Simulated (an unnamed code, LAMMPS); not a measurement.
# In2O3 with crystalline order left by the classical run (100 atoms): a short ab initio trajectory

Wanted: a short trajectory of In2O3 with crystalline order left by the classical run (100 atoms) with its pair distributions.

Calculated with the unnamed code; Kohn-Sham DFT, RPBE, PAW (set soft_2), plane waves.

### 1. The starting structure

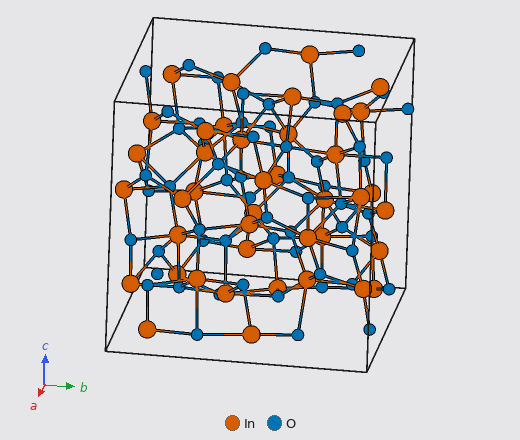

Start, viewed slightly off an axis; indium orange, oxygen blue. Bonds to atoms that aren't drawn are left out. Some periodic images of atoms are drawn too.

The cell holds 100 atoms: 40 In and 60 O. Its edges and angles: a = 11.200 Å, b = 11.200 Å, c = 11.200 Å, α = 90.0°, β = 90.0°, γ = 90.0°. 100 atoms (40 Sc, 60 O) placed at random at 3.63 g/cm³, melted at 5000 K for 10 ps at fixed volume with the Morse and Coulomb pair potential with partial charges (Pedone, Malavasi, Menziani, Cormack and Segre, J. Phys. Chem. B 110, 11780 (2006)). Quenched from 5000 K to 300 K at 20 K/ps and fixed volume, held 10 ps at zero pressure, then minimised at fixed cell. Then Sc was replaced by In and the cell scaled by 1.038 (the potential has no terms for the new elements, so the cell is a start for a DFT relaxation).

Limits known from the start: The quench rate of 20 K/ps far exceeds what a furnace or splat quench reaches, so expect more defects and frozen-in strain than in a real sample. The network of bonds at the start is that of the classical potential that made the cell. The Brillouin zone is sampled at Γ only, in a cell whose shortest periodic width is 11 Å.

### 2. The classical run that made the cell

A classical potential supplies the starting structure, since it reaches far longer times than DFT.

This step: classical MD, Morse and Coulomb pair potential with partial charges (Pedone, Malavasi, Menziani, Cormack and Segre, J. Phys. Chem. B 110, 11780 (2006)) (LAMMPS 22 Jul 2025 - Update 4).

in.lmp

```
# melt-quench of Sc40O60
units metal
atom_style charge
boundary p p p
region box block 0 10.8067 0 10.8067 0 10.8067
create_box 2 box
mass 1 44.9559   # Sc
mass 2 15.9990   # O
create_atoms 1 random 40 332217 NULL overlap 1.5 maxtry 2000
create_atoms 2 random 60 332224 NULL overlap 1.5 maxtry 2000
pair_style hybrid/overlay pedone 5.5 coul/long 8.0
pair_coeff * * coul/long
pair_coeff 1 2 pedone 0.000333 3.144445 3.200000 2.6   # Sc-O
pair_coeff 2 2 pedone 0.042395 1.379316 3.618701 22   # O-O
set type 1 charge 1.8
set type 2 charge -1.2
kspace_style pppm 1.0e-4
neigh_modify delay 0 every 1 check yes
thermo_style custom step time temp pe press density
thermo_modify norm yes
timestep 0.002
thermo 100
min_style cg
minimize 1e-4 1e-4 200 2000
reset_timestep 0
velocity all create 5000 332218 mom yes dist gaussian
fix lim all nve/limit 0.05
fix lan all langevin 5000 5000 0.2 332219 zero yes
thermo 500
run 1000 post no
unfix lim
unfix lan
thermo 833
fix md all nvt temp 5000 5000 0.2
run 5000 post no
unfix md
thermo 11750
fix md all nvt temp 5000 300 0.2
run 117500 post no
unfix md
thermo 1666
fix md all npt temp 300 300 0.2 iso 0 0 2
run 5000 post no
unfix md
thermo 100
min_style cg
minimize 0 1e-3 2000 20000
write_dump all custom glass.dump id type xs ys zs modify sort id
```

Command:

```console
lmp -in in.lmp -log none -nocite
```

Numbers of over 12 decimals in the logs are rounded to 6 here.

Output:

```text
LAMMPS (22 Jul 2025 - Update 4)
Created orthogonal box = (0 0 0) to (10.8067 10.8067 10.8067)
Created 40 atoms
Created 60 atoms
PPPM initialization ...
  G vector (1/distance) = 0.38321805
  grid = 12 12 12
  estimated relative force accuracy = 5.0347496e-05
   Step          Time           Temp          PotEng         Press         Density
         0   0              0             -2.8374682      1285454.5      3.6290399
        73   0.146          0             -11.136749      67768.836      3.6290399
Minimization stats:
  Stopping criterion = energy tolerance
  Energy initial, next-to-last, final =
      -2.8374681541109  -11.1359971011221  -11.1367485717856
  Force two-norm initial, final = 317.87382 2.2241305
  Iterations, force evaluations = 73 101
   Step          Time           Temp          PotEng         Press         Density
         0   0              5000          -11.136749      121920.23      3.6290399
       500   1              2284.373      -10.926515      102429.78      3.6290399
      1000   2              2255.6309     -10.890424      76087.917      3.6290399
   Step          Time           Temp          PotEng         Press         Density
[... 2 lines left out ...]
      2499   4.998          4279.6887     -10.523537      227100.34      3.6290399
      3332   6.664          4098.5322     -10.579828      220198.99      3.6290399
      4165   8.33           5041.9427     -10.468437      246811.48      3.6290399
      4998   9.996          4634.7715     -10.587997      190340.25      3.6290399
      5831   11.662         5000.718      -10.533534      242233.18      3.6290399
[... 1 line left out ...]
   Step          Time           Temp          PotEng         Press         Density
[... 12 lines left out ...]
   Step          Time           Temp          PotEng         Press         Density
[... 3 lines left out ...]
    128282   256.564        310.49274     -11.360194      4703.3269      3.6364693
    128500   257            286.66584     -11.36589       7776.76        3.645443
   Step          Time           Temp          PotEng         Press         Density
    128500   257            286.66584     -11.365889      7777.6939      3.645443
    128514   257.028        286.66584     -11.40013      -4112.6336      3.645443
Minimization stats:
  Stopping criterion = linesearch alpha is zero
  Energy initial, next-to-last, final =
     -11.3658886920942  -11.4001304302065  -11.4001304302065
  Force two-norm initial, final = 10.532766 0.30459106
  Iterations, force evaluations = 14 61
```

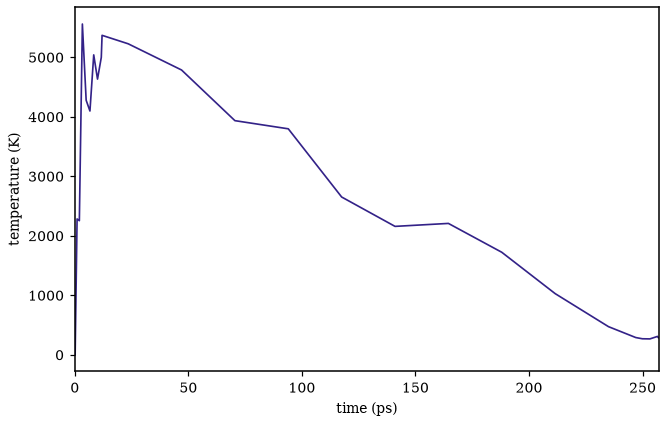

Temperature, plotted against time.

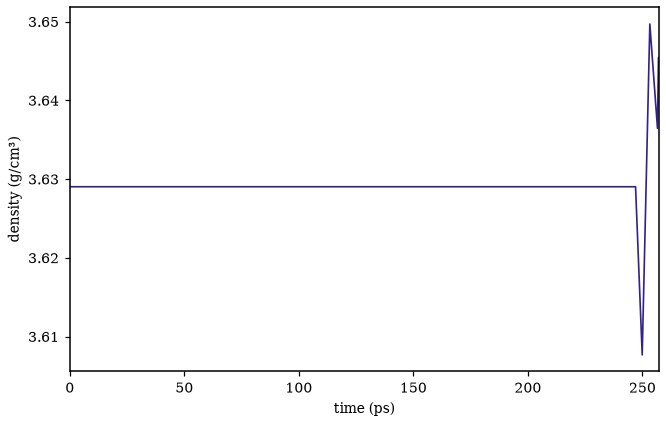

Density, plotted against time.

### 3. Single point at the start

A single point comes first, to see the forces before anything moves.

input.yaml

```yaml
crystal:
  lattice:
    - [11.2005, 0.0, 0.0]
    - [0.0, 11.2005, 0.0]
    - [0.0, 0.0, 11.2005]
  atoms:
    - { symbol: In, position: [0.37801, 0.35837, 0.89852] }
    - { symbol: In, position: [0.39562, 0.46279, 0.39013] }
    - { symbol: In, position: [0.13526, 0.51269, 0.45948] }
    - { symbol: In, position: [0.87251, 0.5376, 0.07004] }
    - { symbol: In, position: [0.62573, 0.39967, 0.13967] }
    - { symbol: In, position: [0.90468, 0.56645, 0.70041] }
    - { symbol: In, position: [0.67574, 0.488, 0.44112] }
    - { symbol: In, position: [0.92346, 0.146, 0.07429] }
    - { symbol: In, position: [0.86334, 0.85382, 0.97751] }
    - { symbol: In, position: [0.62809, 0.62811, 0.9476] }
    - { symbol: In, position: [0.88036, 0.3229, 0.27768] }
    - { symbol: In, position: [0.64316, 0.44096, 0.76432] }
    - { symbol: In, position: [0.43492, 0.9354, 0.94633] }
    - { symbol: In, position: [0.17004, 0.102, 0.83931] }
    - { symbol: In, position: [0.87103, 0.25507, 0.5889] }
    - { symbol: In, position: [0.16853, 0.90207, 0.04691] }
    - { symbol: In, position: [0.14531, 0.82518, 0.74227] }
    - { symbol: In, position: [0.37575, 0.00797, 0.58299] }
    - { symbol: In, position: [0.62212, 0.20944, 0.3575] }
    - { symbol: In, position: [0.40576, 0.95068, 0.28305] }
    - { symbol: In, position: [0.42085, 0.7372, 0.47571] }
    - { symbol: In, position: [0.16518, 0.30739, 0.64674] }
    - { symbol: In, position: [0.44275, 0.27685, 0.63278] }
    - { symbol: In, position: [0.91724, 0.3404, 0.88256] }
    - { symbol: In, position: [0.89246, 0.74211, 0.48037] }
    - { symbol: In, position: [0.1475, 0.20131, 0.37066] }
    - { symbol: In, position: [0.63395, 0.80115, 0.73261] }
    - { symbol: In, position: [0.89222, 0.93906, 0.66045] }
    - { symbol: In, position: [0.12326, 0.61918, 0.94605] }
    - { symbol: In, position: [0.89648, 0.96041, 0.29624] }
    - { symbol: In, position: [0.36732, 0.58178, 0.70619] }
    - { symbol: In, position: [0.15078, 0.8797, 0.42167] }
    - { symbol: In, position: [0.37107, 0.56252, 0.0885] }
    - { symbol: In, position: [0.65729, 0.71282, 0.23185] }
    - { symbol: In, position: [0.16002, 0.69658, 0.23596] }
    - { symbol: In, position: [0.369, 0.1774, 0.11174] }
    - { symbol: In, position: [0.13345, 0.40786, 0.15378] }
    - { symbol: In, position: [0.65183, 0.03957, 0.15715] }
    - { symbol: In, position: [0.64395, 0.99968, 0.5285] }
    - { symbol: In, position: [0.67074, 0.10186, 0.82034] }
    - { symbol: O, position: [0.26354, 0.92547, 0.86627] }
    - { symbol: O, position: [0.48651, 0.51982, 0.86085] }
    - { symbol: O, position: [0.96881, 0.14748, 0.26683] }
    - { symbol: O, position: [0.56335, 0.87246, 0.19536] }
    - { symbol: O, position: [0.04753, 0.58334, 0.12813] }
    - { symbol: O, position: [0.49625, 0.12088, 0.24198] }
    - { symbol: O, position: [0.48652, 0.91443, 0.45665] }
    - { symbol: O, position: [0.30315, 0.79038, 0.32996] }
    - { symbol: O, position: [0.74414, 0.8444, 0.57643] }
    - { symbol: O, position: [0.4537, 0.35359, 0.07401] }
    - { symbol: O, position: [0.05336, 0.99182, 0.7358] }
    - { symbol: O, position: [0.82953, 0.98179, 0.1129] }
    - { symbol: O, position: [0.82169, 0.18024, 0.91493] }
    - { symbol: O, position: [0.07183, 0.26466, 0.80666] }
    - { symbol: O, position: [0.54234, 0.98369, 0.70436] }
    - { symbol: O, position: [0.72282, 0.04359, 0.3566] }
    - { symbol: O, position: [0.33267, 0.98282, 0.10751] }
    - { symbol: O, position: [0.55342, 0.63009, 0.38184] }
    - { symbol: O, position: [0.72428, 0.23484, 0.18445] }
    - { symbol: O, position: [0.25289, 0.86003, 0.58449] }
    - { symbol: O, position: [0.9728, 0.74855, 0.66724] }
    - { symbol: O, position: [0.07371, 0.68605, 0.40842] }
    - { symbol: O, position: [0.82056, 0.57361, 0.52356] }
    - { symbol: O, position: [0.08075, 0.87502, 0.2258] }
    - { symbol: O, position: [0.31219, 0.58151, 0.51403] }
    - { symbol: O, position: [0.77777, 0.91132, 0.82148] }
    - { symbol: O, position: [0.71954, 0.62351, 0.77708] }
    - { symbol: O, position: [0.54239, 0.78878, 0.90451] }
    - { symbol: O, position: [0.321, 0.39619, 0.72131] }
    - { symbol: O, position: [0.48984, 0.71165, 0.64856] }
    - { symbol: O, position: [0.72027, 0.45194, 0.97574] }
    - { symbol: O, position: [0.256, 0.71602, 0.06763] }
    - { symbol: O, position: [0.23662, 0.46406, 0.99525] }
    - { symbol: O, position: [0.77182, 0.31099, 0.43697] }
    - { symbol: O, position: [0.55407, 0.43204, 0.58614] }
    - { symbol: O, position: [0.22436, 0.25147, 0.20391] }
    - { symbol: O, position: [0.95779, 0.34186, 0.08157] }
    - { symbol: O, position: [0.27546, 0.52662, 0.25278] }
    [... 16 atom lines left out ...]
    - { symbol: O, position: [0.55891, 0.26789, 0.78628] }
    - { symbol: O, position: [0.96105, 0.52946, 0.88994] }
    - { symbol: O, position: [0.22017, 0.65855, 0.79054] }
    - { symbol: O, position: [0.52558, 0.15808, 0.51415] }
    - { symbol: O, position: [0.0555, 0.46723, 0.62109] }
    - { symbol: O, position: [0.07366, 0.06081, 0.00403] }
kpoints:
  mp_grid: { grid: [1, 1, 1] }
hamiltonian:
  xc: rpbe
scf:
  occupations: { method: fermi_dirac, width: 0.025 }
output:
  forces: true
  stress: true
```

Command:

```console
dft run input.yaml --threads 4 --pin off --max-ram 8192MiB --backend cpu --events-out ev --progress --plain --runs-dir out
```

Output:

```text
Engine: dft, aarch64-unknown-linux-gnu
Pseudopotentials: kind: paw
Pseudopotential: In, paw, valence charge 13, recommended cutoff 420 eV (normal), In.paw
Pseudopotential: O, paw, valence charge 6, recommended cutoff 420 eV (normal), O.paw
[... 5 lines on functional and potentials left out ...]
Crystal: 100 atoms, lattice volume = 1405.116 Å³
Basis set: ecut = 420 eV, 27609 PW (Γ), exchange–correlation on 150×150×150 points (8 copies of the dense FFT grid, shifted against one another)
Bands: 540, of which v1, the nominal top of the filled ones, is band 440 counted from 1 (439 counted from 0)
Symmetry: 1 space group operations
Space group: P1 (ITA 1), of the structure as read, at distance tolerance 1.1e-4 Å
k-points: 1
[... 7 lines on functional and potentials left out ...]
Initial density: superposition of atomic densities (neutral atoms: chi_scale 0, normalization atom), corrected by the library's trained network
Initial wavefunctions: pseudopotential atomic-orbital guess
Functional: x = rpbe, c = pbe(β = 0.066725)
SCF iter   1: F=—  HF=-258395.599253 eV  |F-HF|=—  |Δ(HF+E_count)|=         —  Δρ=5.76e-3  dr2=4.45e-1  ethr=1.77e-3  ⟨swp⟩=6.0  Hψ=1988  notcnv=0  defer=3
preconditioner: auto → Resta (q_TF=auto, 2.524 Å⁻¹)  ε∞=4.4  [insulator: Δε(μ)=0.647 eV  Ē_g=15.948 eV  σ=0.025 eV  W_gap=1.00  n_scr=388 (ndim 8)  ℏωp=29.4 eV  f_vac=0.063  D(μ)=0.00/eV (n_scr^D=0)  ε∞_Penn≈4.4]
SCF iter   2: F=—  HF=-258395.510048 eV  |F-HF|=—  |Δ(HF+E_count)|=   8.92e-2  Δρ=2.73e-3  dr2=5.83e-2  ethr=5.06e-5  ⟨swp⟩=2.0  Hψ=1027  notcnv=0  defer=93
SCF iter   3: F=—  HF=-258395.506118 eV  |F-HF|=—  |Δ(HF+E_count)|=   3.93e-3  Δρ=1.10e-3  dr2=1.96e-2  ethr=6.63e-6  ⟨swp⟩=2.0  Hψ=848  notcnv=0  defer=63
automatic band count: iteration 3 solves 510 bands in place of 540: the levels show a gap, and the empty bands left out lie too high to hold charge; the band table lists the bands solved (type scf.n_extra_bands for more)
SCF iter   4: F=—  HF=-258395.506026 eV  |F-HF|=—  |Δ(HF+E_count)|=   9.21e-5  Δρ=4.23e-4  dr2=2.65e-3  ethr=2.23e-6  ⟨swp⟩=2.0  Hψ=840  notcnv=0  defer=63
SCF iter   5: F=—  HF=-258395.506883 eV  |F-HF|=—  |Δ(HF+E_count)|=   8.57e-4  Δρ=2.08e-4  dr2=6.18e-4  ethr=3.01e-7  ⟨swp⟩=2.0  Hψ=887  notcnv=0  defer=63
SCF iter   6: F=—  HF=-258395.507348 eV  |F-HF|=—  |Δ(HF+E_count)|=   4.66e-4  Δρ=7.96e-5  dr2=1.03e-4  ethr=7.02e-8  ⟨swp⟩=2.0  Hψ=887  notcnv=0  defer=63
SCF iter   7: F=—  HF=-258395.507500 eV  |F-HF|=—  |Δ(HF+E_count)|=   1.52e-4  Δρ=6.87e-5  dr2=6.34e-5  ethr=1.17e-8  ⟨swp⟩=2.0  Hψ=886  notcnv=0  defer=63
SCF iter   8: F=—  HF=-258395.505299 eV  |F-HF|=—  |Δ(HF+E_count)|=   2.20e-3  Δρ=1.42e-5  dr2=2.81e-6  ethr=7.21e-9  ⟨swp⟩=2.0  Hψ=886  notcnv=0  defer=63
SCF iter   9: F=—  HF=-258395.505306 eV  |F-HF|=—  |Δ(HF+E_count)|=   6.71e-6  Δρ=1.34e-5  dr2=2.32e-6  ethr=3.20e-10  ⟨swp⟩=2.0  Hψ=887  notcnv=0  defer=63
SCF iter  10: F=—  HF=-258395.505306 eV  |F-HF|=—  |Δ(HF+E_count)|=   3.92e-8  Δρ=4.69e-6  dr2=3.10e-7  ethr=2.64e-10  ⟨swp⟩=2.0  Hψ=881  notcnv=0  defer=63
SCF iter  11: F=-258395.505306 eV  HF=-258395.505306 eV  |F-HF|=5.19e-8  |Δ(HF+E_count)|=   4.34e-7  Δρ=1.59e-6  dr2=3.87e-8  ethr=1.14e-11  ⟨swp⟩=4.0  Hψ=1571  notcnv=0
SCF 1 converged in 11 iterations: F = -258395.505306 eV  dr2 = 3.87e-8
  greatest PAW one-centre occupation: 0.990 electrons in one spin orbital (limit 2), on the In atom at site 9 (counted from 0), in its partial waves of l = 2
SCF converged after 11 iterations
Free energy (F): -258395.505306 eV
Harris-Foulkes:  -258395.505306 eV  (|F-HF|=5.19e-8)
Internal energy: -258395.505276 eV  (E = F + TS)
E sigma→0 (E₀):  -258395.505291 eV
Entropy (-TS):   -0.000030 eV (-0.000 meV/atom)
Fermi energy:    8.275144 eV
--- Per-component energies (eV) ---
  E_band       = -873.847501
  E_kinetic    = 20272.681981
  E_local      = -65881.579119  (includes V_loc(G=0)·N_el)
  E_nonlocal   = 17672.654236
  E_hartree    = 25587.273972
  E_xc         = -12997.301476
  E_vxc        = -9519.765610  (∫ρ·V_xc dr)
  E_paw        = -176325.032468  (= ΣΔE_a)
  E_vpaw       = -14592.527532  (= ΣTr[D̂ρ^β])
  E_aug_tail   = 0.143970  (compensation charges beyond the density's cutoff)
  E_ewald      = -66725.786542
  E_core_change = 1.440170  (= ΣΔE_core)
  E_smearing   = -0.000030  (= −TS)
  E_closure    = -0.000000  (closes the sum)
  Σ components = -258395.505306   (vs F -258395.505306, Δ=0.00e0)
--- Forces (eV/Å), atoms counted from 1 ---
  atom   1  In     0.31385747    -0.56425155    -0.01437443
  atom   2  In     0.25688068    -0.25086093    -0.03599623
  atom   3  In    -0.79333478     0.03334544     0.34300808
  atom   4  In    -0.15287034     0.22842866     0.29364426
  atom   5  In     0.08911103    -0.28788447    -0.67326185
  atom   6  In     0.14414108     0.32929423    -0.12349931
  atom   7  In     0.15751155     0.49609469     0.59178687
  atom   8  In     0.58588510    -0.25666613    -0.43354703
  atom   9  In     0.18571645    -0.23642908    -0.44930000
  atom  10  In    -0.14610735     0.40704009     0.12682958
  atom  11  In     0.01031253     0.17008491     0.35028718
  atom  12  In    -0.44565492    -0.38541821    -0.40585173
  atom  13  In     0.68026510    -0.35948156    -0.17511235
  atom  14  In    -0.47051267     0.28552814     0.41976246
[...]
atom  99  O      0.01968460     0.07559969    -0.01248287
  atom 100  O      0.06911376    -0.08247001    -0.07977059
  max |Σ_I F_I| component: 4.59e-5 eV/Å
--- Stress (GPa, compression-positive) ---
       -0.045171       0.802099       0.660315
        0.802099       4.559635      -1.388807
        0.660315      -1.388807       4.738028
  P = ⅓ Tr σ = 3.0842 GPa (30.842 kbar)
```

Wall time 22 s (4 threads of Arm Neoverse V2, shared host); peak memory 2.2 GiB; 85 s of CPU time.

In the SCF lines HF is the Harris–Foulkes energy and dr2 the Hartree energy of the density residual, in eV; the loop may stop once dr2 is under the threshold and the program's other checks hold. Hψ counts applications of the Hamiltonian.

Numbers from this run:

```
free energy            : -258395.5053 eV
free energy per atom   : -2583.9551 eV/atom
SCF cycles             : 11
pressure               : 3.084 GPa
r.m.s. force component : 0.2741 eV/Å
longest force          : 1.2 eV/Å
Fermi energy           : 8.275 eV
```

The r.m.s. force component of 0.27 eV/Å and the pressure of 3.1 GPa set the starting point.

Neighbours are counted within 2.77 Å (O-In).

Length of the force by element and coordination:

```
element  coordination  atoms  mean length of the force (eV/Å)  spread   least   most
     In           all     40                            0.602   0.235   0.241   1.20
     In             4      3                            0.597    0.14   0.460  0.789
     In             5      7                            0.681   0.230   0.361  0.997
     In             6     30                            0.584   0.240   0.241   1.20
      O           all     60                            0.287   0.122  0.0791  0.619
      O             3     16                            0.256   0.126  0.0791  0.519
      O             4     41                            0.302   0.121   0.083  0.619
      O             5      3                             0.24  0.0252   0.208  0.270
```

(Part 1 of 3 ends here.)

[Logs are printed without paths, hosts, clocks, repeated set-up lines and the standing remarks that a program may print on its own settings, such as how far it seeks lower states.]

[Hosts, paths, dates, database ids (printed as entryN), source tags and the programs' standing remarks are cut or masked in the printed files.]
